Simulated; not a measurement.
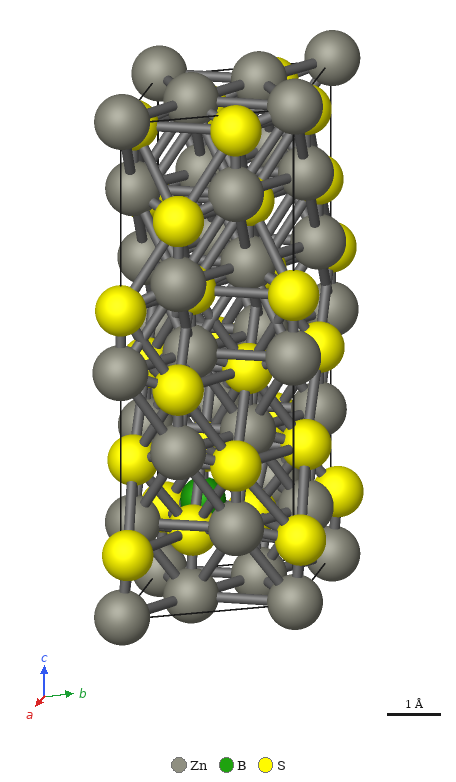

**Figure 1.** The input geometry (ball-and-stick view of the cell of the calculation, seen slightly off an axis). An atom can appear more than once, as a periodic image.

**Field-gradient calculation of Zn$_{17}$BS$_{18}$ (part 1 of 3)**

- system: Zn$_{17}$BS$_{18}$ (defect cell, 36 atoms in the cell)
- method: DFT, PBE, plane waves, PAW, spin-polarised

Some settings of this run were made unusual or wrong on purpose.

**The program's output**
```
Engine: dft, aarch64-unknown-linux-gnu
Pseudopotentials: kind: paw
Pseudopotential: Zn, paw, valence charge 12, recommended cutoff 420 eV (normal), Zn.paw
Pseudopotential: B, paw, valence charge 3, recommended cutoff 420 eV (normal), B.paw
Pseudopotential: S, paw, valence charge 6, recommended cutoff 420 eV (normal), S.paw
Functional definition: PBE
  parameter kappa = 0.804
  parameter beta = 0.06672455060314922
  exchange = pbe_x(kappa = kappa, mu = beta*pi^2/3)
  correlation = pbe_c(beta = beta)
Crystal: 36 atoms, lattice volume = 104.561 Å³
Basis set: ecut = 420 eV, 2055 PW (Γ), exchange–correlation on 48×48×144 points (8 copies of the dense FFT grid, shifted against one another)
Bands: 194, of which v1, the nominal top of the filled ones, is band 158 counted from 1 (157 counted from 0)
Symmetry: 1 space group operations
Space group: P1 (ITA 1), of the structure as read, at distance tolerance 4.7e-5 Å
Magnetic group: BNS 1.1 (UNI 1), of the structure as read, at distance tolerance 4.7e-5 Å
k-points: 5 of 9 (time reversal used)
Non-local potential: Zn, projectors of the file, l = 0: 2, l = 1: 2, l = 2: 3, l = 3: 1
Non-local potential: B, projectors of the file, l = 0: 2, l = 1: 2, l = 2: 1
Non-local potential: S, projectors of the file, l = 0: 2, l = 1: 2, l = 2: 2
PAW form: soft (Blöchl's): semilocal exchange-correlation on the pseudo side does not see the compensation charge
PAW one-centre angular grid: Zn, 590 points (default); XC on 64 Gauss nodes
PAW one-centre angular grid: B, 110 points (default); XC on 64 Gauss nodes
PAW one-centre angular grid: S, 110 points (default); XC on 64 Gauss nodes
Initial density: superposition of atomic densities (chi_scale 0.1, normalization cell, long waves kept (reshape's long-wave potential 0.95 eV rms))
Starting moments: Σ|m| = 1 μB on 1 of 36 sites
Initial wavefunctions: pseudopotential atomic-orbital guess
Functional: x = pbe(κ = 0.804, μ = 0.2195149727645171), c = pbe(β = 0.06672455060314922)
SCF iter   1: F=—  HF=-70288.516532 eV  |F-HF|=—  |Δ(HF+E_count)|=         —  Δρ=2.14e-1 (↑2.05e-1 ↓2.14e-1)  dr2=1.40e2  dr2_m=1.24e-1  M=0.541 μB ∫|m|=0.547 μB  β_m=0.30  ethr=3.10e-3  ⟨swp⟩=26.6  Hψ=24022  notcnv=0  defer=80
preconditioner: auto → Resta (q_TF=auto, 3.279 Å⁻¹)  ε∞=6.4  [insulator: Δε(μ)=0.054 eV  Ē_g=27.691 eV  σ=0.010 eV  W_gap=0.73  n_scr=52 (ndim 8)  ℏωp=64.5 eV  f_vac=0.000  D(μ)=10.27/eV (n_scr^D=138)  ε∞_Penn≈6.4]
spin=Collinear: Resta preconditioning applied to the charge; magnetization (m = ρ↑ − ρ↓) channel mixes plain (no charge-response kernel on spin).
SCF iter   2: F=—  HF=-70240.523184 eV  |F-HF|=—  |Δ(HF+E_count)|=    4.80e1  Δρ=1.58e-1 (↑1.53e-1 ↓1.58e-1)  dr2=6.67e1  dr2_m=5.83e-2  M=0.560 μB ∫|m|=0.561 μB  β_m=0.30  ethr=3.10e-3  ⟨swp⟩=7.4  Hψ=8398  notcnv=0  defer=304
preconditioner: auto → Kerker (q_TF=auto, 3.279 Å⁻¹)  [metal: Δε(μ)=0.004 eV  Ē_g=27.732 eV  σ=0.010 eV  W_gap=0.10  n_scr=52 (ndim 8)  ℏωp=64.5 eV  f_vac=0.000  D(μ)=21.70/eV (n_scr^D=420)]
spin=Collinear: Kerker preconditioning applied to the charge; magnetization (m = ρ↑ − ρ↓) channel mixes plain (no charge-response kernel on spin).
SCF iter   3: F=—  HF=-70227.383558 eV  |F-HF|=—  |Δ(HF+E_count)|=    1.31e1  Δρ=7.99e-2 (↑7.76e-2 ↓7.99e-2)  dr2=2.53e1  dr2_m=3.05e-2  M=0.707 μB ∫|m|=0.707 μB  β_m=0.30  ethr=3.10e-3  ⟨swp⟩=11.8  Hψ=7997  notcnv=0  defer=305
SCF iter   4: F=—  HF=-70232.205208 eV  |F-HF|=—  |Δ(HF+E_count)|=    4.82e0  Δρ=2.96e-2 (↑2.83e-2 ↓2.96e-2)  dr2=1.02e0  dr2_m=2.57e-2  M=0.223 μB ∫|m|=0.228 μB  β_m=0.30  ethr=3.10e-3  ⟨swp⟩=8.2  Hψ=5893  notcnv=0  defer=306
SCF iter   5: F=—  HF=-70234.073923 eV  |F-HF|=—  |Δ(HF+E_count)|=    1.87e0  Δρ=1.84e-2 (↑1.84e-2 ↓1.84e-2)  dr2=7.74e-1  dr2_m=1.20e-2  M=0.328 μB ∫|m|=0.329 μB  β_m=0.30  ethr=3.24e-4  ⟨swp⟩=8.4  Hψ=7901  notcnv=0  defer=305
SCF iter   6: F=—  HF=-70234.608547 eV  |F-HF|=—  |Δ(HF+E_count)|=   5.35e-1  Δρ=8.97e-3 (↑7.90e-3 ↓8.97e-3)  dr2=2.96e-1  dr2_m=8.82e-3  M=0.154 μB ∫|m|=0.159 μB  β_m=0.30  ethr=2.46e-4  ⟨swp⟩=10.9  Hψ=5889  notcnv=0  defer=306
SCF iter   7: F=—  HF=-70234.567494 eV  |F-HF|=—  |Δ(HF+E_count)|=   4.11e-2  Δρ=3.84e-3 (↑3.79e-3 ↓3.84e-3)  dr2=2.38e-2  dr2_m=4.15e-3  M=0.196 μB ∫|m|=0.197 μB  β_m=0.30  ethr=9.41e-5  ⟨swp⟩=5.6  Hψ=5075  notcnv=0  defer=304
SCF iter   8: F=—  HF=-70234.538622 eV  |F-HF|=—  |Δ(HF+E_count)|=   2.89e-2  Δρ=2.23e-3 (↑2.22e-3 ↓2.23e-3)  dr2=1.12e-2  dr2_m=2.31e-3  M=0.184 μB ∫|m|=0.185 μB  β_m=0.30  ethr=7.55e-6  ⟨swp⟩=6.3  Hψ=6859  notcnv=0  defer=304
Mixer restart at iter 8: flushing history
spin-set hold released at iteration 8 (site moments contracting): the magnetisation degrees of freedom join the quasi-Newton model from the next iteration; the mixer history was flushed
SCF iter   9: F=—  HF=-70234.536425 eV  |F-HF|=—  |Δ(HF+E_count)|=   2.20e-3  Δρ=1.81e-3 (↑1.81e-3 ↓1.77e-3)  dr2=6.26e-3  dr2_m=1.40e-3  M=0.158 μB ∫|m|=0.159 μB  β_m=0.55  ethr=3.55e-6  ⟨swp⟩=3.3  Hψ=3986  notcnv=0  defer=304
SCF iter  10: F=—  HF=-70234.537166 eV  |F-HF|=—  |Δ(HF+E_count)|=   7.41e-4  Δρ=6.86e-4 (↑6.86e-4 ↓5.92e-4)  dr2=2.49e-4  dr2_m=2.50e-4  M=0.097 μB ∫|m|=0.098 μB  β_m=0.65  ethr=1.99e-6  ⟨swp⟩=5.5  Hψ=5645  notcnv=0  defer=304
SCF iter  11: F=—  HF=-70234.538030 eV  |F-HF|=—  |Δ(HF+E_count)|=   8.64e-4  Δρ=3.71e-4 (↑3.71e-4 ↓3.27e-4)  dr2=6.70e-5  dr2_m=7.81e-5  M=0.067 μB ∫|m|=0.068 μB  β_m=0.83  ethr=7.90e-8  ⟨swp⟩=5.4  Hψ=7208  notcnv=0  defer=304
SCF iter  12: F=—  HF=-70234.538219 eV  |F-HF|=—  |Δ(HF+E_count)|=   1.89e-4  Δρ=1.58e-4 (↑1.58e-4 ↓1.41e-4)  dr2=1.14e-5  dr2_m=1.83e-5  M=0.035 μB ∫|m|=0.035 μB  β_m=0.91  ethr=2.13e-8  ⟨swp⟩=4.7  Hψ=6214  notcnv=0  defer=304
SCF iter  13: F=—  HF=-70234.538988 eV  |F-HF|=—  |Δ(HF+E_count)|=   7.69e-4  Δρ=1.06e-4 (↑9.32e-5 ↓1.06e-4)  dr2=1.34e-5  dr2_m=6.59e-6  M=0.022 μB ∫|m|=0.022 μB  β_m=0.92  ethr=3.63e-9  ⟨swp⟩=5.8  Hψ=7179  notcnv=0  defer=304
SCF iter  14: F=—  HF=-70234.538989 eV  |F-HF|=—  |Δ(HF+E_count)|=   7.28e-7  Δρ=5.68e-5 (↑5.68e-5 ↓5.68e-5)  dr2=1.82e-6  dr2_m=2.59e-6  M=0.014 μB ∫|m|=0.014 μB  β_m=0.96  ethr=3.63e-9  ⟨swp⟩=4.3  Hψ=5955  notcnv=0  defer=304
SCF iter  15: F=—  HF=-70234.538991 eV  |F-HF|=—  |Δ(HF+E_count)|=   1.78e-6  Δρ=3.47e-5 (↑3.47e-5 ↓3.13e-5)  dr2=1.16e-6  dr2_m=8.69e-7  M=0.008 μB ∫|m|=0.008 μB  β_m=0.95  ethr=5.79e-10  ⟨swp⟩=4.6  Hψ=6618  notcnv=0  defer=304
SCF iter  16: F=—  HF=-70234.538991 eV  |F-HF|=—  |Δ(HF+E_count)|=   8.38e-7  Δρ=1.40e-5 (↑1.40e-5 ↓1.33e-5)  dr2=4.67e-7  dr2_m=8.83e-8  M=0.002 μB ∫|m|=0.003 μB  β_m=0.73  ethr=3.69e-10  ⟨swp⟩=4.0  Hψ=5513  notcnv=0  defer=304
SCF iter  17: F=—  HF=-70234.538991 eV  |F-HF|=—  |Δ(HF+E_count)|=   4.71e-8  Δρ=5.21e-6 (↑5.11e-6 ↓5.21e-6)  dr2=3.99e-8  dr2_m=8.58e-9  M=0.001 μB ∫|m|=0.001 μB  β_m=0.87  ethr=3.17e-11  ⟨swp⟩=64.2  Hψ=41971  notcnv=0
SCF iter  18: F=-70234.538991 eV  HF=-70234.538991 eV  |F-HF|=1.48e-8  |Δ(HF+E_count)|=   1.99e-9  Δρ=1.29e-6 (↑1.27e-6 ↓1.29e-6)  dr2=9.01e-9  dr2_m=2.56e-10  M=0.000 μB ∫|m|=0.000 μB  ethr=1.27e-11  ⟨swp⟩=10.2  Hψ=14903  notcnv=0
SCF 1 converged in 18 iterations: F = -70234.538991 eV  dr2 = 9.01e-9
  greatest PAW one-centre occupation: 1.110 electrons in one spin orbital (limit 2), on the B atom at site 6 (counted from 0), in its partial waves of l = 1
```

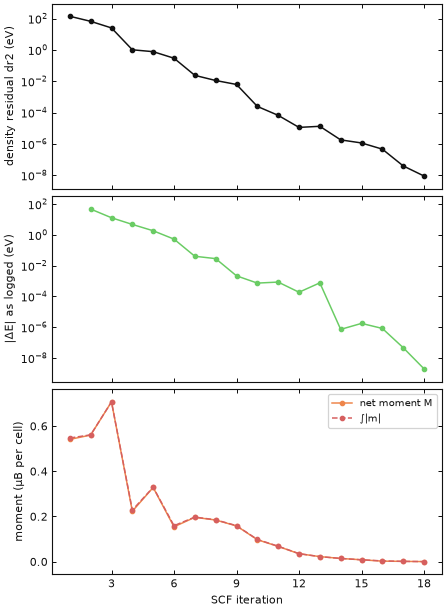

**Figure 2.** Convergence of the self-consistent field: density residual dr2, size of the energy change and magnetic moment against the SCF iteration. The residual falls almost steadily, with no more than small rises. The net moment goes from 0.5 to 0.0 μB per cell, and ∫|m| falls to zero.

```
WARN: the starting moments were not kept: the SCF closed with an absolute magnetisation of 1.2e-4 μB, where they sum to 1 μB in size (1 site). That is at most 0.1 of that sum. Measured as dr2_m measures the in/out step, that magnetisation stands 7.2e-10 eV from none, at or under the dr2_threshold of 1.0e-7 eV: it is no larger than a step whose dr2_m would equal this threshold. The system may hold no moment; this SCF shows only that its start led to no more than that. To try another start: raise the starting moments (crystal.atoms[].spin, magnetization.per_species, magnetization.initial_magnetization, or on a non-collinear deck that types none of these the spinor_matrix: blocks that start its atoms; where the total moment is fixed, keep their sum and leave initial_magnetization as it is; typed ones take the place of any that the run laid by itself, positive ones on a crystal's lanthanoids without a Hubbard term where scf.initial_density.shell_occupations: [] is typed) or, if the notice of its spin-set hold's release reads "site moments contracting" or "site moments show no strong build", lengthen the hold (scf.mixing.spin_hold: { on: { confirm: 4 } }). Each may lead to a state that holds a moment. A second SCF, from the converged charge density, with the starting moments and any scf.initial_density.shell_occupations laid on it anew, would have followed, and was not run: the deck does not ask for one (magnetization.retry_lost_moments is false, the default). To let it run, set magnetization.retry_lost_moments: true and run the deck again, where that key's refused combinations let it; where memory then withholds it, that run's warning says so.
SCF converged after 18 iterations
Magnetization: 0.0001 μB (157.5001 up, 157.4999 down)
Absolute magnetization: 0.0001 μB (∫|ρ↑−ρ↓|, with the PAW one-centre terms)
Spin contamination: 0.0000 ħ² per cell (⟨S²⟩ above its minimum at these occupations)
Per-site moments (μB) at R_I (Å): [(8.776001743065447e-7, 0.5059972318274859), (8.309637010287354e-7, 0.5061685126400037), (9.917953834550353e-7, 0.50533003604382), (1.742243793822403e-6, 0.5120073584826295), (1.687144198813183e-6, 0.5120149146123367), (1.972387203056534e-6, 0.5119754763290416), (6.503371457450032e-7, 0.42596738817872515), (1.4131165741979923e-6, 0.5121207918182571), (1.4117445018632625e-6, 0.5121398470781134), (9.130170740574944e-7, 0.5109802488652815), (8.279888929215563e-7, 0.5109662441591665), (6.092892720225318e-7, 0.5108233839178138), (7.497480528620845e-7, 0.5071685057996083), (8.142229719664747e-7, 0.507114876392874), (9.692590758695768e-7, 0.5070624668131888), (1.3612557771124394e-7, 0.5089630348147793), (2.9891456141487017e-7, 0.5125948120763727), (3.0029479198622853e-7, 0.512607348614367), (8.800788007420515e-7, 0.43118905879358543), (7.757062505015383e-7, 0.43164349214813547), (1.0555193668907043e-6, 0.42596738817872515), (1.845790028928919e-6, 0.5109662441591665), (1.920484759583346e-6, 0.5109802488652815), (1.6678680373184998e-6, 0.5108233839178138), (1.4433684451537752e-6, 0.43391408681219723), (1.434122466874412e-6, 0.5070624668131888), (1.4338934137258779e-6, 0.5070954111286516), (4.785878689479546e-7, 0.5090475225414318), (4.9322102188602e-7, 0.5090405519641618), (4.967067193590472e-7, 0.5089630348147793), (9.883757631071143e-7, 0.5114162552393331), (1.0630498392906431e-6, 0.5114734887398302), (1.2877802291904352e-6, 0.511713604055852), (5.944926901188274e-7, 0.50533003604382), (1.3231161961089343e-6, 0.5133846640251495), (1.3130575808496501e-6, 0.5134522049105618)]
Free energy (F): -70234.538991 eV
Harris-Foulkes:  -70234.538991 eV  (|F-HF|=1.48e-8)
Internal energy: -70234.533304 eV  (E = F + TS)
E sigma→0 (E₀):  -70234.536148 eV
Entropy (-TS):   -0.005688 eV (-0.158 meV/atom)
Fermi energy:    68.552046 eV
--- Per-component energies (eV) ---
  E_band       = 13780.264386
  E_kinetic    = 7365.722842
  E_local      = -9540.122824  (includes V_loc(G=0)·N_el)
  E_nonlocal   = 13254.157958
  E_hartree    = 7019.867332
  E_xc         = -5073.959639
  E_vxc        = -3674.293094  (∫ρ·V_xc dr)
  E_paw        = -42605.673523  (= ΣΔE_a)
  E_vpaw       = -7664.925989  (= ΣTr[D̂ρ^β])
  E_aug_tail   = -0.006924  (compensation charges beyond the density's cutoff)
  E_ewald      = -40654.518526
  E_smearing   = -0.005688  (= −TS)
  E_closure    = -0.000000  (closes the sum)
  Σ components = -70234.538991   (vs F -70234.538991, Δ=0.00e0)
```

Cost: the run behind this (36 atoms in its input) needed 1.8 min of wall time on 4 threads of Arm Neoverse V1, with a peak memory of 0.78 GiB. Command: `dft run input.yaml --threads 4 --pin off --max-ram 10240MiB --backend cpu --events-out ev --progress --plain --runs-dir out`. The host was shared with other jobs. The program was a development build.
